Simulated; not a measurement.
## Run report: TiO2, single-point calculation

TiO2 (C2/m, 3 atoms in the cell), computed with DFT LDA+D3(BJ), scalar-relativistic, plane waves, PAW, PAW set soft_1, no spin polarisation.

The structure derives from a Materials Project entry. Figures and captions count atoms from 1; the log counts them from 0 in places.

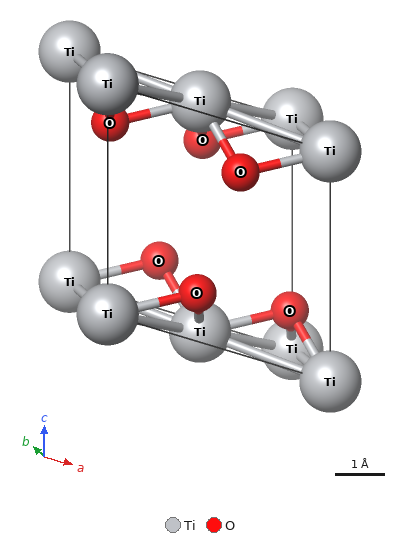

The input geometry (ball-and-stick view of the cell 2 times as large as that of the calculation, set on its symmetry axes, seen slightly off an axis).

Input file
```yaml
crystal:
  lattice:
    - [1.4080375512, 0.842415398, 4.5582813617]
    - [-1.4080375512, 0.842415398, 4.5582813617]
    - [0.0, -1.6848307965, 4.5582813616]
  atoms:
    - { symbol: Ti, position: [0.0, 0.0, 0.0] }
    - { symbol: O, position: [0.5968908788, 0.5968908788, 0.5968908788] }
    - { symbol: O, position: [0.4031091212, 0.4031091212, 0.4031091212] }
basis:
  ecutwfc: 520.0
kpoints:
  mp_grid: { grid: [12, 12, 12] }
hamiltonian:
  xc: lda
  pseudopotentials: { kind: paw, paw: { folder: soft_1 } }
  dispersion: d3bj
scf:
  occupations: { method: gaussian, width: 0.05 }
output:
  forces: true
  stress: true
  eigenvalues: true
  write_density: true
  write_potential: true
  elf: true
  volumetric_format: npy
```

Machine: 1 thread of Arm Neoverse N1, 98 GiB of memory available, shared host.

Launch command:
```bash
dft run input.yaml --threads 1 --pin off --max-ram 2048MiB --backend cpu --events-out ev --progress --plain --runs-dir out
```

Log
```
Warning: [file] the record states the generating functional pbe (its physics header spells it `PBE`), which answers neither for hamiltonian.xc's functional nor for the lda family's — results may be inconsistent (PPs are generated against a specific XC)
Warning: [file] the record states the generating functional pbe (its physics header spells it `PBE`), which answers neither for hamiltonian.xc's functional nor for the lda family's — results may be inconsistent (PPs are generated against a specific XC)
Warning: the engine holds no damping parameters fitted to this dispersion correction and functional, so the run takes those fitted to pbe (hamiltonian.dispersion, under Limitations)
basis.fft_grid_basis auto: the FFT boxes are laid along the combinations [[1, -1, 0], [0, 1, 0], [0, -1, 1]] of the cell's own vectors, 2.816, 4.845 and 2.893 Å long. The dense box has 24×40×24 points. Along the cell's own vectors, as sized, it would have 40×40×40, 2.78 times as many. Of the 4 symmetry operations that the crystal satisfies within crystal.symmetry.tolerance (time reversal apart; of a slab, those that keep its plane) the dense box along the cell's own vectors carries 4, and the one as laid loses 2 of those. basis.fft_grid_basis: typed keeps the cell's own vectors: state it where this run's energies or levels are differenced outside the engine with another run's, or held beside a run that keeps those vectors. Those combinations have planes normal to reciprocal vector 3, as the cell's own vectors have. Each planar average written beside output.write_density, output.write_potential has a row for each plane of the box: 24. The volumetric files lie along those combinations, not along the cell's own vectors: a cube or XSF file states them, and fields.json those of NumPy files.
Engine: dft, aarch64-unknown-linux-gnu
Pseudopotentials: kind: paw
Pseudopotential: Ti, paw, valence charge 12, recommended cutoff 420 eV (normal), [file]
Pseudopotential: O, paw, valence charge 6, recommended cutoff 420 eV (normal), [file]
Functional definition: SPW92
  exchange = slater_x
  correlation = pw_c
Crystal: 3 atoms, lattice volume = 32.441 Å³
Basis set: ecut = 520 eV, 865 PW (Γ), FFT grids on a1−a2, a2, −a2+a3
Bands: 16, of which v1, the nominal top of the filled ones, is band 12 counted from 1 (11 counted from 0)
Symmetry: 4 space group operations
Space group: C2/m (ITA 12), of the structure as read, at distance tolerance 3.2e-5 Å
k-points: 476 of 1728
Non-local potential: Ti, projectors of the file, l = 0: 3, l = 1: 2, l = 2: 3, l = 3: 1
Non-local potential: O, projectors of the file, l = 0: 2, l = 1: 2, l = 2: 1
PAW form: soft (Blöchl's): semilocal exchange-correlation on the pseudo side does not see the compensation charge
PAW frozen core: Ti, regenerated for the run's functional, and the local potential with it (the file was generated under x = pbe(κ = 0.804, μ = 0.2195149727645171), c = pbe(β = 0.06672455060314922))
PAW frozen core: O, regenerated for the run's functional, and the local potential with it (the file was generated under x = pbe(κ = 0.804, μ = 0.2195149727645171), c = pbe(β = 0.06672455060314922))
PAW one-centre angular grid: Ti, 590 points (default); XC on 64 Gauss nodes
PAW one-centre angular grid: O, 110 points (default); XC on 64 Gauss nodes
Initial density: superposition of atomic densities (chi_scale 0.1, normalization cell, long waves kept (reshape's long-wave potential 0.04 eV rms))
Initial wavefunctions: pseudopotential atomic-orbital guess
Functional: x = slater, c = lda
SCF iter   1: F=—  HF=-3566.092338 eV  |F-HF|=—  |Δ(HF+E_count)|=         —  Δρ=6.25e-2  dr2=2.44e0  ethr=3.10e-3  ⟨swp⟩=6.1  Hψ=36491  notcnv=0
preconditioner: auto → none  [insulator: Δε(μ)=1.883 eV  Ē_g=10.344 eV  σ=0.050 eV  W_gap=1.00  n_scr=4 (ndim 8)  ℏωp=26.1 eV  f_vac=0.015  D(μ)=0.00/eV (n_scr^D=0)  ε∞_Penn≈7.4]
SCF iter   2: F=—  HF=-3565.460425 eV  |F-HF|=—  |Δ(HF+E_count)|=   6.32e-1  Δρ=5.26e-2  dr2=1.04e0  ethr=3.10e-3  ⟨swp⟩=3.9  Hψ=20211  notcnv=0
SCF iter   3: F=—  HF=-3565.384921 eV  |F-HF|=—  |Δ(HF+E_count)|=   7.55e-2  Δρ=4.67e-2  dr2=6.15e-1  ethr=3.10e-3  ⟨swp⟩=2.9  Hψ=14823  notcnv=0
SCF iter   4: F=—  HF=-3565.290690 eV  |F-HF|=—  |Δ(HF+E_count)|=   9.42e-2  Δρ=1.51e-2  dr2=4.53e-2  ethr=2.56e-3  ⟨swp⟩=2.0  Hψ=13325  notcnv=0
SCF iter   5: F=—  HF=-3565.289255 eV  |F-HF|=—  |Δ(HF+E_count)|=   1.44e-3  Δρ=4.43e-3  dr2=5.53e-3  ethr=1.89e-4  ⟨swp⟩=2.1  Hψ=11646  notcnv=0
SCF iter   6: F=—  HF=-3565.288700 eV  |F-HF|=—  |Δ(HF+E_count)|=   5.55e-4  Δρ=6.65e-4  dr2=1.33e-4  ethr=2.30e-5  ⟨swp⟩=2.2  Hψ=9315  notcnv=0
SCF iter   7: F=—  HF=-3565.288703 eV  |F-HF|=—  |Δ(HF+E_count)|=   2.93e-6  Δρ=1.11e-4  dr2=2.36e-6  ethr=5.53e-7  ⟨swp⟩=2.1  Hψ=10739  notcnv=0
SCF iter   8: F=—  HF=-3565.288706 eV  |F-HF|=—  |Δ(HF+E_count)|=   2.92e-6  Δρ=1.67e-5  dr2=1.13e-7  ethr=9.84e-9  ⟨swp⟩=2.1  Hψ=12569  notcnv=0
SCF iter   9: F=-3565.288706 eV  HF=-3565.288706 eV  |F-HF|=2.55e-9  |Δ(HF+E_count)|=   1.76e-8  Δρ=2.75e-6  dr2=3.01e-9  ethr=4.17e-10  ⟨swp⟩=9.1  Hψ=48783  notcnv=0
SCF 1 converged in 9 iterations: F = -3565.288706 eV  dr2 = 3.01e-9
  greatest PAW one-centre occupation: 0.998 electrons in one spin orbital (limit 2), on the Ti atom at site 0 (counted from 0), in its partial waves of l = 0
SCF converged after 9 iterations
Free energy (F): -3565.288706 eV
Harris-Foulkes:  -3565.288706 eV  (|F-HF|=2.55e-9)
Internal energy: -3565.288706 eV  (E = F + TS)
E sigma→0 (E₀):  -3565.288706 eV
Fermi energy:    8.811361 eV
--- Per-component energies (eV) ---
  E_band       = -224.341211
  E_kinetic    = 619.305450
  E_local      = -2055.008457  (includes V_loc(G=0)·N_el)
  E_nonlocal   = 171.791399
  E_hartree    = 814.854902
  E_xc         = -257.841948
  E_vxc        = -328.586007  (∫ρ·V_xc dr)
  E_paw        = -1296.117683  (= ΣΔE_a)
  E_vpaw       = -261.555161  (= ΣTr[D̂ρ^β])
  E_aug_tail   = 0.000414  (compensation charges beyond the density's cutoff)
  E_ewald      = -1562.093701
  E_disp       = -0.698875  (pairwise vdW)
  E_core_change = 0.519794  (= ΣΔE_core)
  E_smearing   = -0.000000  (= −TS)
  E_closure    = 0.000000  (closes the sum)
  Σ components = -3565.288706   (vs F -3565.288706, Δ=0.00e0)
--- Forces (eV/Å), atoms counted from 1 ---
  atom   1  Ti     0.00000000     0.00000000    -0.00000000
  atom   2  O      0.00000000     0.15182498    -0.55438801
  atom   3  O      0.00000000    -0.15182498     0.55438801
  max |Σ_I F_I| component: 0.00e0 eV/Å
--- Stress (GPa, compression-positive) ---
       19.602438       0.000000      -0.000000
        0.000000       6.424205      -1.423660
       -0.000000      -1.423660       4.971821
  P = ⅓ Tr σ = 10.3328 GPa (103.328 kbar)
--- Band table (eV; the first three rows and the last of 476) ---
  k-point 0: bands = ["-48.1662", "-24.8148", "-24.4394", "-24.4088", "-10.4786", "-8.0845", "2.3515", "3.0958", "3.3042", "6.8508", "7.0414", "7.1925", "10.0256", "10.2225", "11.9721", "14.8370"]
  k-point 1: bands = ["-48.1583", "-24.8019", "-24.5030", "-24.4193", "-10.3632", "-8.1549", "2.4775", "3.0904", "3.3827", "6.4212", "6.8818", "7.2834", "10.1718", "10.4059", "11.9505", "14.6623"]
  k-point 2: bands = ["-48.1365", "-24.7729", "-24.6667", "-24.4478", "-10.0505", "-8.3392", "2.8365", "3.1008", "3.5901", "5.4781", "6.5429", "7.4411", "10.4054", "10.8044", "11.8827", "14.3014"]
  k-point 475: bands = ["-48.1662", "-24.8187", "-24.4394", "-24.4088", "-10.2750", "-8.4018", "3.0379", "3.2524", "3.6100", "5.4299", "6.9849", "7.1646", "10.0360", "10.2298", "12.2947", "14.7372"]
```

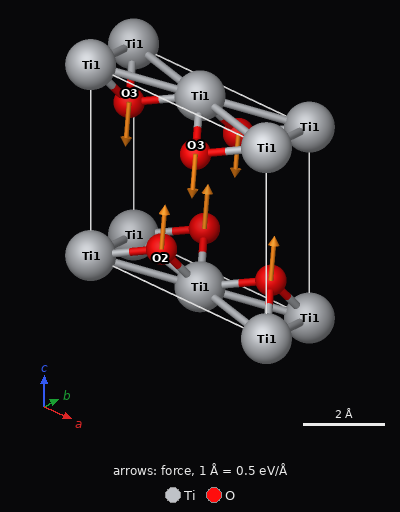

Forces on the atoms as orange arrows (ball-and-stick view of the cell 2 times as large as that of the calculation, set on its symmetry axes, seen slightly off an axis; atoms are numbered from 1 in the order of the input). The largest act on O2, O3 (0.57 eV/Å). The geometry is not a stationary point of this energy.

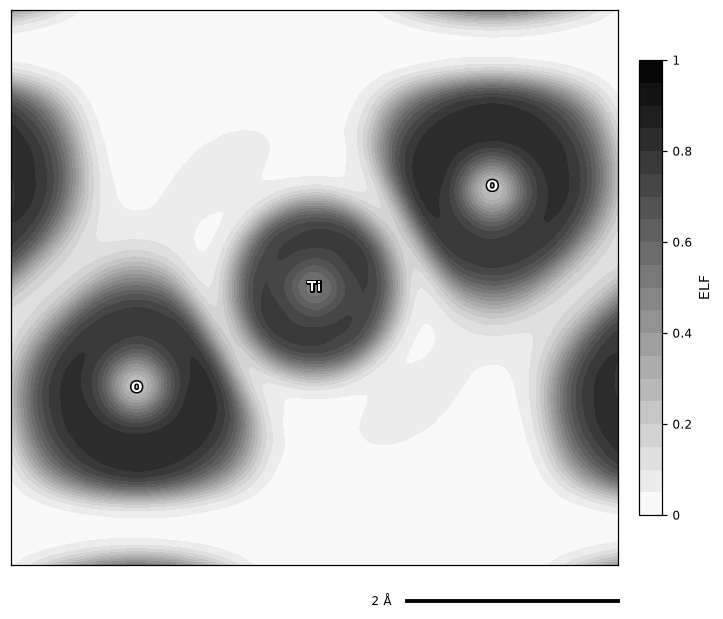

ELF on the (010) plane of the conventional cell. Atoms in the plane: Ti and O. The strong features right at Ti lie inside the PAW spheres (semicore, d or f shells) and say nothing about bonding. Core electrons are frozen (PAW), so the fields are smoothed inside the atomic spheres.

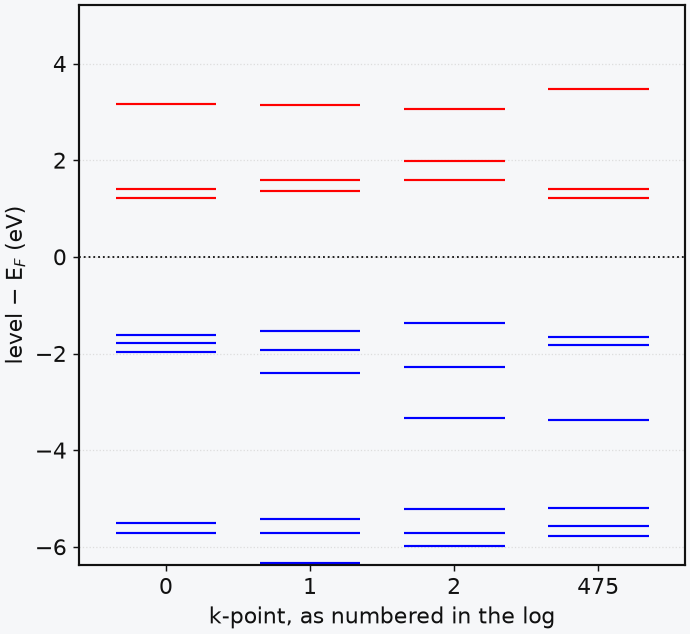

Kohn–Sham levels near the Fermi level (dotted) at the few k-points that the log prints; levels within 0.02 eV of each other stand side by side. Among these points the highest filled and lowest empty levels are 2.58 eV apart; the gap on the full mesh, 2.43 eV, has an edge at a point that isn't printed.

Summary

```json
{"quantity": "outcome", "value": "converged"}
{"quantity": "space group (tolerance 0.01 Å)", "value": "C2/m (12)"}
{"quantity": "electrons treated", "value": "24"}
{"quantity": "free energy", "value": "−3565.2887 eV"}
{"quantity": "Fermi energy", "value": "8.811 eV"}
{"quantity": "gap on the k-point mesh", "value": "2.43 eV"}
{"quantity": "pressure", "value": "10.33 GPa"}
{"quantity": "largest force (length of the vector)", "value": "0.575 eV/Å"}
{"quantity": "wall time", "value": "45 s"}
{"quantity": "peak memory", "value": "0.52 GiB"}
```

Remarks

Notes on the run: the PAW datasets were made with another functional; the dispersion correction has no parameters fitted for this combination and takes those fitted for PBE.
